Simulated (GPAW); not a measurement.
# X-ray absorption near the Cu K edge of CuAu, by direction of the field

CuAu, tetragonal, space group P4/mmm (No. 123); a = 2.811 Å and c = 3.685 Å. The absorbing Cu atom has eight Au at 2.71 Å and four Cu at 2.81 Å as nearest neighbours. GPAW gave the spectrum, with LDA and dipole transitions into the empty bands. One of the 16 atoms of the repeated cell carries a core hole, and the excited electron sits in the lowest empty state. Each line is drawn as a Gaussian of 1.55 eV full width that widens to 3.5 eV at 25 eV.

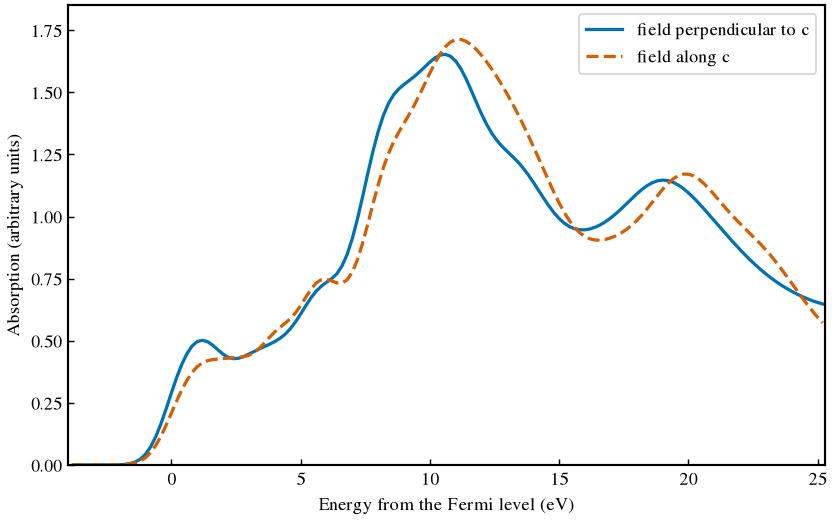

The highest maximum belongs to the field along c, at 11.1 eV; the curve for the field perpendicular to c peaks at 10.6 eV with 96 % of that height. At a K edge the field picks out the empty p states that point along it, so the difference shows how these are oriented. With holes 6.7 Å apart the shape may not be converged with the size of the cell.

Unless a measurement is named, the values are calculated.

Wall times of the underlying runs (GPAW, LDA, CuAu, cutoff 430 eV), all on 4 MPI ranks of Arm Neoverse V2, shared host:

| run | atoms | k-mesh | spectrum's k-mesh | empty bands | core hole | wall time |
| --- | --- | --- | --- | --- | --- | --- |
| SCF | 2 | 9×9×7 | – | – | – | 8.8 s |
| core-level spectrum | 16 | 5×5×5 | 5×5×5 | 141 | XCH | 9.5 min |
